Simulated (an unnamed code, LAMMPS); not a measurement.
## Electronic structure of Cu34Fe29Al37 (at. %) with crystalline order left by the classical run (73 atoms)

Wanted: forces and levels of Cu34Fe29Al37 (at. %) with crystalline order left by the classical run (73 atoms).

Program: the unnamed code. Level of theory: Kohn-Sham DFT, LDA, PAW (set soft_2), plane waves. Results are calculated unless marked as measured.

## 1. The starting structure

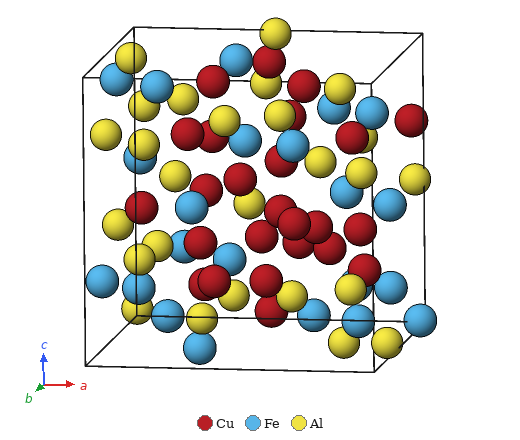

The cell as given, slightly off an axis (copper red, iron blue, aluminium yellow). Some periodic images of atoms are drawn too.

The cell holds 73 atoms: 25 Cu, 21 Fe and 27 Al. Its edges and angles: a = 10.107 Å, b = 10.107 Å, c = 10.107 Å, α = 90.0°, β = 90.0°, γ = 90.0°. 73 atoms (25 Cu, 21 Fe, 27 Al) placed at random at 5.2 g/cm³, melted at 2000 K for 10 ps at fixed volume with the MEAM Al-Si-Mg-Cu-Fe potential (Jelinek et al., Phys. Rev. B 85, 245102 (2012)). Quenched from 2000 K to 300 K at 10 K/ps and zero pressure, held 5 ps, then minimised at fixed cell.

What the set-up can't give: The quench rate of 10 K/ps far exceeds what a furnace or splat quench reaches, so expect more defects and frozen-in strain than in a real sample. The network of bonds at the start is that of the classical potential that made the cell, and needn't be the one that DFT or experiment would give.

## 2. How the cell was made

A classical potential makes the cell.

This step: classical MD, MEAM Al-Si-Mg-Cu-Fe potential (Jelinek et al., Phys. Rev. B 85, 245102 (2012)) (LAMMPS 22 Jul 2025 - Update 4).

The input, in.lmp:

```
# melt-quench of Cu25Fe21Al27
units metal
atom_style atomic
boundary p p p
region box block 0 10.3651 0 10.3651 0 10.3651
create_box 3 box
mass 1 63.5460   # Cu
mass 2 55.8450   # Fe
mass 3 26.9815   # Al
create_atoms 1 random 25 464477 NULL overlap 1.79 maxtry 2000
create_atoms 2 random 21 464484 NULL overlap 1.79 maxtry 2000
create_atoms 3 random 27 464491 NULL overlap 1.79 maxtry 2000
pair_style meam
pair_coeff * * library.meam AlS SiS MgS CuS FeS AlSiMgCuFe.meam CuS FeS AlS
neigh_modify delay 0 every 1 check yes
thermo_style custom step time temp pe press density
thermo_modify norm yes
timestep 0.002
thermo 100
min_style cg
minimize 1e-4 1e-4 200 2000
reset_timestep 0
velocity all create 2000 464478 mom yes dist gaussian
fix lim all nve/limit 0.05
fix lan all langevin 2000 2000 0.2 464479 zero yes
thermo 500
run 1000 post no
unfix lim
unfix lan
thermo 833
fix md all nvt temp 2000 2000 0.2
run 5000 post no
unfix md
thermo 8500
fix md all npt temp 2000 300 0.2 iso 0 0 2
run 85000 post no
unfix md
thermo 1250
fix md all npt temp 300 300 0.2 iso 0 0 2
run 2500 post no
unfix md
thermo 100
min_style cg
minimize 0 1e-3 2000 20000
write_dump all custom glass.dump id type xs ys zs modify sort id
```

Started as:

```sh
$ lmp -in in.lmp -log none -nocite
```

Numbers of over 12 decimals in the logs are rounded to 6 here.

What it wrote:

```text
LAMMPS (22 Jul 2025 - Update 4)
Created orthogonal box = (0 0 0) to (10.3651 10.3651 10.3651)
Created 25 atoms
Created 21 atoms
Created 27 atoms
   Step          Time           Temp          PotEng         Press         Density
         0   0              0             -1.1576434      474688.58      5.2038833
        87   0.174          0             -3.2097979      24244.642      5.2038833
Minimization stats:
  Stopping criterion = energy tolerance
  Energy initial, next-to-last, final =
     -1.15764341408325  -3.20965019941545  -3.20979787765361
  Force two-norm initial, final = 86.895553 1.2356256
  Iterations, force evaluations = 87 151
   Step          Time           Temp          PotEng         Press         Density
         0   0              2000          -3.2097979      42098.239      5.2038833
       500   1              1896.3859     -3.0120592      62006.198      5.2038833
[... 10 lines left out ...]
[... 1 line left out ...]
   Step          Time           Temp          PotEng         Press         Density
[... 12 lines left out ...]
   Step          Time           Temp          PotEng         Press         Density
[... 2 lines left out ...]
     92500   185            280.92931     -3.5330126     -6958.0694      5.6707815
     93500   187            284.25577     -3.525343      -16041.794      5.6120658
   Step          Time           Temp          PotEng         Press         Density
     93500   187            284.25577     -3.525343      -16041.794      5.6120658
     93557   187.114        284.25577     -3.5613068     -20871.479      5.6120658
Minimization stats:
  Stopping criterion = force tolerance
  Energy initial, next-to-last, final =
     -3.52534302643812  -3.56130681082932   -3.5613068113851
  Force two-norm initial, final = 7.8482998 0.0007861024
  Iterations, force evaluations = 57 114
```

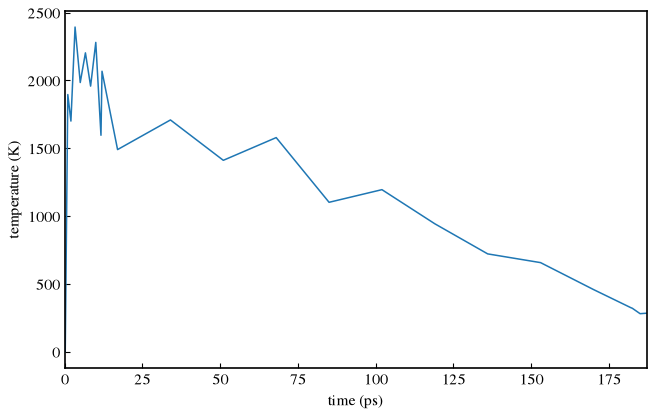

Temperature, plotted against time.

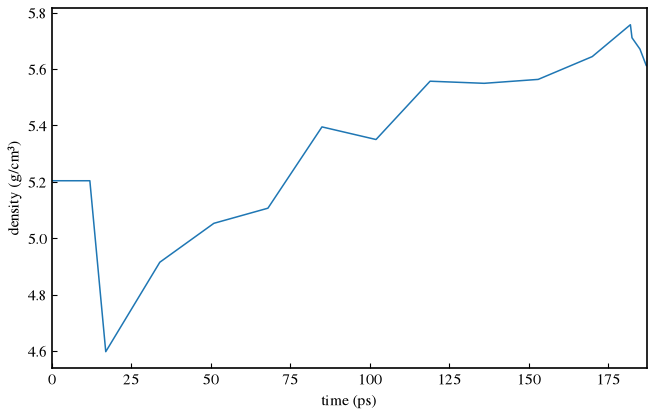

Density against time.

## 3. Plane-wave single point

One self-consistent run at the given positions yields energy and forces.

The input, input.yaml:

```yaml
crystal:
  lattice:
    - [10.10745, 0.0, 0.0]
    - [0.0, 10.10745, 0.0]
    - [0.0, 0.0, 10.10745]
  atoms:
    - { symbol: Cu, position: [0.26642, 0.23907, 0.30058] }
    - { symbol: Cu, position: [0.87611, 0.47334, 0.25902] }
    - { symbol: Cu, position: [0.73561, 0.94831, 0.43657] }
    - { symbol: Cu, position: [0.4263, 0.88321, 0.78544] }
    - { symbol: Cu, position: [0.38901, 0.14262, 0.50575] }
    - { symbol: Cu, position: [0.79682, 0.70052, 0.3733] }
    - { symbol: Cu, position: [0.57623, 0.78374, 0.42364] }
    - { symbol: Cu, position: [0.06984, 0.27529, 0.42388] }
    - { symbol: Cu, position: [0.2833, 0.07294, 0.1381] }
    - { symbol: Cu, position: [0.76428, 0.06477, 0.64426] }
    - { symbol: Cu, position: [0.8129, 0.19522, 0.3507] }
    - { symbol: Cu, position: [0.56298, 0.07911, 0.3447] }
    - { symbol: Cu, position: [0.19583, 0.07535, 0.64671] }
    - { symbol: Cu, position: [0.52049, 0.29663, 0.94279] }
    - { symbol: Cu, position: [0.48706, 0.2049, 0.16735] }
    - { symbol: Cu, position: [0.4009, 0.90853, 0.27609] }
    - { symbol: Cu, position: [0.67554, 0.49345, 0.89614] }
    - { symbol: Cu, position: [0.98655, 0.15654, 0.72489] }
    - { symbol: Cu, position: [0.65593, 0.83164, 0.69615] }
    - { symbol: Cu, position: [0.55641, 0.29921, 0.4256] }
    - { symbol: Cu, position: [0.71085, 0.47634, 0.40519] }
    - { symbol: Cu, position: [0.71105, 0.97541, 0.87565] }
    - { symbol: Cu, position: [0.31035, 0.36374, 0.50443] }
    - { symbol: Cu, position: [0.30741, 0.19521, 0.85193] }
    - { symbol: Cu, position: [0.62405, 0.87423, 0.18298] }
    - { symbol: Fe, position: [0.49619, 0.64102, 0.72902], spin: 2.2 }
    - { symbol: Fe, position: [0.2953, 0.70944, 0.3699], spin: 2.2 }
    - { symbol: Fe, position: [0.16308, 0.47497, 0.87985], spin: 2.2 }
    - { symbol: Fe, position: [0.40296, 0.441, 0.28096], spin: 2.2 }
    - { symbol: Fe, position: [0.00308, 0.6762, 0.23701], spin: 2.2 }
    - { symbol: Fe, position: [0.36643, 0.82941, 0.04128], spin: 2.2 }
    - { symbol: Fe, position: [0.21604, 0.60447, 0.10952], spin: 2.2 }
    - { symbol: Fe, position: [0.07497, 0.37197, 0.16278], spin: 2.2 }
    - { symbol: Fe, position: [0.44877, 0.53473, 0.98785], spin: 2.2 }
    - { symbol: Fe, position: [0.19579, 0.00849, 0.38099], spin: 2.2 }
    - { symbol: Fe, position: [0.16606, 0.83044, 0.69664], spin: 2.2 }
    - { symbol: Fe, position: [0.7271, 0.63048, 0.12724], spin: 2.2 }
    - { symbol: Fe, position: [0.98755, 0.02557, 0.00961], spin: 2.2 }
    - { symbol: Fe, position: [0.87546, 0.80297, 0.5875], spin: 2.2 }
    - { symbol: Fe, position: [0.6124, 0.36656, 0.66576], spin: 2.2 }
    - { symbol: Fe, position: [0.81646, 0.70282, 0.86079], spin: 2.2 }
    - { symbol: Fe, position: [0.07402, 0.76162, 0.95326], spin: 2.2 }
    - { symbol: Fe, position: [0.98024, 0.55187, 0.5017], spin: 2.2 }
    - { symbol: Fe, position: [0.90049, 0.43684, 0.79814], spin: 2.2 }
    - { symbol: Fe, position: [0.82902, 0.33963, 0.05832], spin: 2.2 }
    - { symbol: Fe, position: [0.92572, 0.91776, 0.28687], spin: 2.2 }
    - { symbol: Al, position: [0.86511, 0.82416, 0.06942] }
    - { symbol: Al, position: [0.74623, 0.58194, 0.64997] }
    - { symbol: Al, position: [0.16677, 0.51596, 0.33525] }
    - { symbol: Al, position: [0.07976, 0.78928, 0.45519] }
    - { symbol: Al, position: [0.28919, 0.67705, 0.87463] }
    - { symbol: Al, position: [0.49554, 0.02762, 0.99274] }
    - { symbol: Al, position: [0.1546, 0.84919, 0.17629] }
    - { symbol: Al, position: [0.20677, 0.97134, 0.90104] }
    - { symbol: Al, position: [0.09834, 0.3787, 0.66068] }
    - { symbol: Al, position: [0.75549, 0.24257, 0.84445] }
    - { symbol: Al, position: [0.03505, 0.12836, 0.21818] }
    - { symbol: Al, position: [0.49243, 0.54539, 0.49554] }
    - { symbol: Al, position: [0.76003, 0.09545, 0.12419] }
    - { symbol: Al, position: [0.35257, 0.88693, 0.53982] }
    - { symbol: Al, position: [0.61398, 0.42066, 0.15414] }
    - { symbol: Al, position: [0.38602, 0.41882, 0.75594] }
    - { symbol: Al, position: [0.0146, 0.64385, 0.73974] }
    - { symbol: Al, position: [0.94974, 0.91159, 0.79789] }
    - { symbol: Al, position: [0.58841, 0.74029, 0.9476] }
    - { symbol: Al, position: [0.97591, 0.03776, 0.50042] }
    - { symbol: Al, position: [0.52628, 0.12935, 0.72727] }
    - { symbol: Al, position: [0.29275, 0.36932, 0.06134] }
    - { symbol: Al, position: [0.24884, 0.61691, 0.59671] }
    - { symbol: Al, position: [0.03665, 0.2692, 0.94031] }
    - { symbol: Al, position: [0.9657, 0.54965, 0.02294] }
    - { symbol: Al, position: [0.84173, 0.32703, 0.56962] }
    - { symbol: Al, position: [0.45476, 0.65902, 0.19529] }
magnetization:
  spin_polarized: true
kpoints:
  mp_grid: { grid: [2, 2, 2] }
hamiltonian:
  xc: lda
scf:
  occupations: { method: fermi_dirac, width: 0.1 }
output:
  forces: true
  stress: true
  populations: true
  dos:
    method: { smearing: { sigma: 0.15 } }
    de: 0.1
    projected: { site_lists: { Al: [Al], Cu: [Cu], Fe: [Fe] } }
  eigenvalues: true
  write_density: true
  write_potential: true
  volumetric_format: npy
```

Started as:

```sh
$ dft run input.yaml --threads 8 --pin off --max-ram 15872MiB --backend cpu --events-out ev --progress --plain --runs-dir out
```

What it wrote:

```text
Engine: dft, aarch64-unknown-linux-gnu
Pseudopotentials: kind: paw
Pseudopotential: Cu, paw, valence charge 19, recommended cutoff 420 eV (normal), Cu.paw
Pseudopotential: Fe, paw, valence charge 16, recommended cutoff 420 eV (normal), Fe.paw
Pseudopotential: Al, paw, valence charge 3, recommended cutoff 420 eV (normal), Al.paw
[... 3 lines on functional and potentials left out ...]
Crystal: 73 atoms, lattice volume = 1032.583 Å³
Basis set: ecut = 420 eV, 20197 PW (Γ)
Bands: 563, of which v1, the nominal top of the filled ones, is band 446 counted from 1 (445 counted from 0)
Symmetry: 1 space group operations
Space group: P1 (ITA 1), of the structure as read, at distance tolerance 1.0e-4 Å
Magnetic group: BNS 1.1 (UNI 1), of the structure as read, at distance tolerance 1.0e-4 Å
k-points: 8
[... 10 lines on functional and potentials left out ...]
Initial density: superposition of atomic densities (chi_scale 0.1, normalization cell)
Starting moments: Σ|m| = 46.2 μB on 21 of 73 sites
Initial wavefunctions: pseudopotential atomic-orbital guess
Functional: x = slater, c = lda
SCF iter   1: F=—  HF=-270595.986986 eV  |F-HF|=—  |Δ(HF+E_count)|=         —  Δρ=1.94e-1 (↑1.78e-1 ↓1.94e-1)  dr2=1.65e3  dr2_m=1.77e1  M=28.225 μB ∫|m|=32.097 μB  β_m=0.30  ethr=3.10e-3  ⟨swp⟩=5.2  Hψ=32240  notcnv=0  defer=126
Mixer restart at iter 1: flushing history
preconditioner: auto → Kerker (q_TF=auto, 2.663 Å⁻¹)  [metal: Δε(μ)=0.002 eV  Ē_g=5.437 eV  σ=0.100 eV  W_gap=0.00  n_scr=340 (ndim 8)  ℏωp=26.5 eV  f_vac=0.000  D(μ)=99.68/eV (n_scr^D=1308)]
spin=Collinear: Kerker preconditioning applied to the charge; magnetization (m = ρ↑ − ρ↓) channel mixes plain (no charge-response kernel on spin).
SCF iter   2: F=—  HF=-270604.733782 eV  |F-HF|=—  |Δ(HF+E_count)|=    8.75e0  Δρ=8.27e-2 (↑7.85e-2 ↓8.27e-2)  dr2=1.39e2  dr2_m=2.17e0  M=38.695 μB ∫|m|=43.596 μB  β_m=0.26  ethr=3.10e-3  ⟨swp⟩=4.0  Hψ=24717  notcnv=0  defer=757
SCF iter   3: F=—  HF=-270553.582835 eV  |F-HF|=—  |Δ(HF+E_count)|=    5.12e1  Δρ=2.65e-2 (↑2.35e-2 ↓2.65e-2)  dr2=4.79e1  dr2_m=1.46e0  M=37.695 μB ∫|m|=42.510 μB  β_m=0.41  ethr=3.10e-3  ⟨swp⟩=3.3  Hψ=21015  notcnv=0  defer=969
SCF iter   4: F=—  HF=-270558.882925 eV  |F-HF|=—  |Δ(HF+E_count)|=    5.30e0  Δρ=9.03e-2 (↑8.64e-2 ↓9.03e-2)  dr2=4.21e2  dr2_m=2.43e0  M=32.520 μB ∫|m|=37.752 μB  β_m=0.28  ethr=3.10e-3  ⟨swp⟩=4.0  Hψ=19190  notcnv=0  defer=955  recentre
SCF iter   5: F=—  HF=-270555.423181 eV  |F-HF|=—  |Δ(HF+E_count)|=    3.46e0  Δρ=3.01e-2 (↑2.28e-2 ↓3.01e-2)  dr2=6.31e1  dr2_m=9.50e-1  M=34.706 μB ∫|m|=39.863 μB  β_m=0.30  ethr=3.10e-3  ⟨swp⟩=2.1  Hψ=17150  notcnv=0  defer=953
SCF iter   6: F=—  HF=-270554.781897 eV  |F-HF|=—  |Δ(HF+E_count)|=   6.41e-1  Δρ=1.39e-2 (↑1.07e-2 ↓1.39e-2)  dr2=1.78e1  dr2_m=4.03e-1  M=33.848 μB ∫|m|=39.314 μB  β_m=0.32  ethr=3.10e-3  ⟨swp⟩=2.1  Hψ=13153  notcnv=0  defer=966
SCF iter   7: F=—  HF=-270552.018235 eV  |F-HF|=—  |Δ(HF+E_count)|=    2.76e0  Δρ=1.74e-2 (↑1.61e-2 ↓1.74e-2)  dr2=8.14e0  dr2_m=2.32e-1  M=32.816 μB ∫|m|=38.600 μB  β_m=0.53  ethr=1.99e-3  ⟨swp⟩=2.3  Hψ=11479  notcnv=0  defer=978
SCF iter   8: F=—  HF=-270553.146441 eV  |F-HF|=—  |Δ(HF+E_count)|=    1.13e0  Δρ=7.37e-3 (↑7.37e-3 ↓6.73e-3)  dr2=1.38e0  dr2_m=1.60e-1  M=34.829 μB ∫|m|=40.449 μB  β_m=0.52  ethr=9.13e-4  ⟨swp⟩=2.5  Hψ=13851  notcnv=0  defer=1009
SCF iter   9: F=—  HF=-270553.035324 eV  |F-HF|=—  |Δ(HF+E_count)|=   1.11e-1  Δρ=7.91e-3 (↑5.05e-3 ↓7.91e-3)  dr2=1.01e0  dr2_m=1.49e-1  M=35.287 μB ∫|m|=40.934 μB  β_m=0.52  ethr=1.55e-4  ⟨swp⟩=2.0  Hψ=16639  notcnv=0  defer=1009
[...]
SCF iter  21: F=—  HF=-270553.056093 eV  |F-HF|=—  |Δ(HF+E_count)|=   3.03e-6  Δρ=2.30e-5 (↑1.74e-5 ↓2.30e-5)  dr2=1.15e-5  dr2_m=2.68e-6  M=36.512 μB ∫|m|=42.400 μB  β_m=0.72  ethr=1.82e-9  ⟨swp⟩=2.0  Hψ=14755  notcnv=0  defer=968
[...]
SCF iter  26: F=—  HF=-270553.056092 eV  |F-HF|=—  |Δ(HF+E_count)|=   3.25e-8  Δρ=2.26e-6 (↑1.58e-6 ↓2.26e-6)  dr2=2.27e-7  dr2_m=7.90e-9  M=36.514 μB ∫|m|=42.403 μB  β_m=0.44  ethr=5.70e-11  ⟨swp⟩=2.0  Hψ=12514  notcnv=0  defer=968
SCF iter  27: F=—  HF=-270553.056092 eV  |F-HF|=—  |Δ(HF+E_count)|=   2.12e-8  Δρ=1.88e-6 (↑1.88e-6 ↓1.83e-6)  dr2=1.12e-7  dr2_m=8.64e-9  M=36.514 μB ∫|m|=42.403 μB  β_m=0.41  ethr=2.54e-11  ⟨swp⟩=2.0  Hψ=12655  notcnv=0  defer=968
SCF iter  28: F=—  HF=-270553.056092 eV  |F-HF|=—  |Δ(HF+E_count)|=   2.50e-9  Δρ=1.45e-6 (↑1.27e-6 ↓1.45e-6)  dr2=5.87e-8  dr2_m=6.88e-9  M=36.514 μB ∫|m|=42.403 μB  β_m=0.43  ethr=1.26e-11  ⟨swp⟩=2.0  Hψ=15701  notcnv=0  defer=968
SCF iter  29: F=—  HF=-270553.056092 eV  |F-HF|=—  |Δ(HF+E_count)|=   6.29e-9  Δρ=6.85e-7 (↑6.85e-7 ↓6.54e-7)  dr2=2.15e-8  dr2_m=1.73e-9  M=36.514 μB ∫|m|=42.403 μB  β_m=0.51  ethr=6.58e-12  ⟨swp⟩=2.0  Hψ=15172  notcnv=0  defer=968
SCF iter  30: F=-270553.056092 eV  HF=-270553.056092 eV  |F-HF|=8.64e-8  |Δ(HF+E_count)|=   4.95e-9  Δρ=1.67e-6 (↑8.95e-7 ↓1.67e-6)  dr2=8.86e-8  dr2_m=1.88e-9  M=36.514 μB ∫|m|=42.403 μB  ethr=2.41e-12  ⟨swp⟩=11.1  Hψ=62157  notcnv=0
SCF 1 converged in 30 iterations: F = -270553.056092 eV  dr2 = 8.86e-8
[...]
SCF converged after 30 iterations
Magnetization: 36.5142 μB (464.2571 up, 427.7429 down)
Absolute magnetization: 42.4934 μB (∫|ρ↑−ρ↓|, with the PAW one-centre terms)
Spin contamination: 1.9809 ħ² per cell (⟨S²⟩ above its minimum at these occupations)
Per-site moments (μB) at R_I (Å): [(0.041707, 0.971406), (0.076737, 0.919953), (0.052559, 0.956698), (0.00604752, 1.049495), (0.014838, 0.978532), [...]
Free energy (F): -270553.056092 eV
Harris-Foulkes:  -270553.056092 eV  (|F-HF|=8.64e-8)
Internal energy: -270551.066482 eV  (E = F + TS)
E sigma→0 (E₀):  -270552.061287 eV
Entropy (-TS):   -1.989610 eV (-27.255 meV/atom)
Fermi energy:    11.808258 eV
--- Per-component energies (eV) ---
  E_band       = -17248.560530
  E_kinetic    = 15501.163217
  E_local      = -204559.851527  (includes V_loc(G=0)·N_el)
  E_nonlocal   = 14842.348097
  E_hartree    = 90762.355617
  E_xc         = -5718.018863
  E_vxc        = -6822.775251  (∫ρ·V_xc dr)
  E_paw        = -79246.184809  (= ΣΔE_a)
  E_vpaw       = -17734.216275  (= ΣTr[D̂ρ^β])
  E_aug_tail   = 0.022388  (compensation charges beyond the density's cutoff)
  E_ewald      = -102154.078699
  E_core_change = 21.178097  (= ΣΔE_core)
  E_smearing   = -1.989610  (= −TS)
  E_closure    = -0.000000  (closes the sum)
  Σ components = -270553.056092   (vs F -270553.056092, Δ=0.00e0)
--- Forces (eV/Å), atoms counted from 1 ---
  atom   1  Cu     0.16857480     0.17407196    -0.19059240
  atom   2  Cu     0.55930769    -0.17880626    -0.23226690
  atom   3  Cu     0.59818928     0.02623524    -0.08960669
  atom   4  Cu    -0.13435995     0.00734915     0.12149954
  atom   5  Cu    -0.08243448    -0.52267776    -0.21418020
  atom   6  Cu     0.44144276     0.11669682    -0.16602234
  atom   7  Cu    -0.94890904    -0.26757039     0.00031554
  atom   8  Cu    -0.43250835     0.37597286     0.28224424
  atom   9  Cu    -0.22217513    -0.54868329    -0.62050169
  atom  10  Cu     0.19231778    -0.00735308     0.33286433
  atom  11  Cu    -0.03122889     0.01764360     0.07763536
  atom  12  Cu     0.35313805    -0.58775944    -0.06581345
  atom  13  Cu     0.38337105    -0.11667491    -0.26645709
  atom  14  Cu     0.08926296    -0.10578884    -0.32746481
[...]
atom  72  Al     0.13817002    -0.08410380    -0.03918062
  atom  73  Al     0.68676994     0.56549030     0.12110504
  max |Σ_I F_I| component: 4.99e-5 eV/Å
--- Stress (GPa, compression-positive) ---
      -15.599915       2.213379      -2.583529
        2.213378     -15.448203       1.904914
       -2.583529       1.904914     -16.568855
  P = ⅓ Tr σ = -15.8723 GPa (-158.723 kbar)
--- Band table (eV; the first three rows and the last of 16) ---
  k-point 0 ↑: bands = ["-100.4371", "-100.3873", "-100.2992", "-100.2852", [... 547 levels ...], "18.1433", "18.1782", "18.2196", "18.2538", "18.2909", "18.3579", "18.4410", "18.4926", "18.5531", "18.6049", "18.6725", "18.7290"]
[...]
--- Löwdin populations: 73 sites ---
  site symbol       q [e]    m [muB]
     0     Cu     18.6159     0.0301
     1     Cu     18.5916     0.0665
     2     Cu     18.7337     0.0448
[...]
72     Al      3.4383    -0.1269
  spilling = 0.007343 (of n_electrons = 892.000000)
```

It took 13 min on 8 threads of Arm Neoverse V1, shared host; peak memory 11 GiB.

The program notes that it cut back its work space to fit the memory limit.

Read from the output:

| Quantity | Value |
| --- | --- |
| free energy | -270553.0561 eV |
| free energy per atom | -3706.2062 eV/atom |
| SCF cycles | 30 |
| pressure | -15.87 GPa |
| r.m.s. force component | 0.2712 eV/Å |
| longest force | 0.9859 eV/Å |
| Fermi energy | 11.81 eV |
| levels partly filled by over 2 per cent | 375 |
| total moment | 36.51 μB |
| absolute moment | 42.49 μB |
| spilling of the projection | 0.007343 |

Neighbours are counted within 3.52 Å (Al-Al), 3.52 Å (Al-Cu), 3.52 Å (Al-Fe), 3.52 Å (Cu-Cu), 3.52 Å (Cu-Fe), 3.52 Å (Fe-Fe), cutoffs set anew for this text.

Length of the force by element and coordination:

| element | coordination | atoms | mean length of the force (eV/Å) | spread | least | most |
| --- | --- | --- | --- | --- | --- | --- |
| Al | all | 27 | 0.399 | 0.234 | 0.135 | 0.973 |
| Al | 12 | 4 | 0.444 | 0.267 | 0.212 | 0.898 |
| Al | 13 | 9 | 0.441 | 0.272 | 0.135 | 0.973 |
| Al | 14 | 14 | 0.358 | 0.185 | 0.153 | 0.831 |
| Cu | all | 25 | 0.475 | 0.235 | 0.0855 | 0.986 |
| Cu | 9 | 1 | 0.571 | 0 | 0.571 | 0.571 |
| Cu | 11 | 2 | 0.605 | 7.0e-4 | 0.604 | 0.605 |
| Cu | 12 | 4 | 0.483 | 0.131 | 0.355 | 0.689 |
| Cu | 13 | 13 | 0.433 | 0.247 | 0.0855 | 0.903 |
| Cu | 14 | 5 | 0.505 | 0.300 | 0.0933 | 0.986 |
| Fe | all | 21 | 0.375 | 0.134 | 0.127 | 0.641 |
| Fe | 12 | 3 | 0.277 | 0.0052 | 0.271 | 0.283 |
| Fe | 13 | 7 | 0.354 | 0.096 | 0.204 | 0.505 |
| Fe | 14 | 11 | 0.416 | 0.154 | 0.127 | 0.641 |

[end of part 1 of 2]

[Logs are printed without paths, hosts, clocks, repeated set-up lines and the standing remarks that a program may print on its own settings, such as how far it seeks lower states.]

[Hosts, paths, dates, database ids (printed as entryN), source tags and the programs' standing remarks are cut or masked in the printed files.]
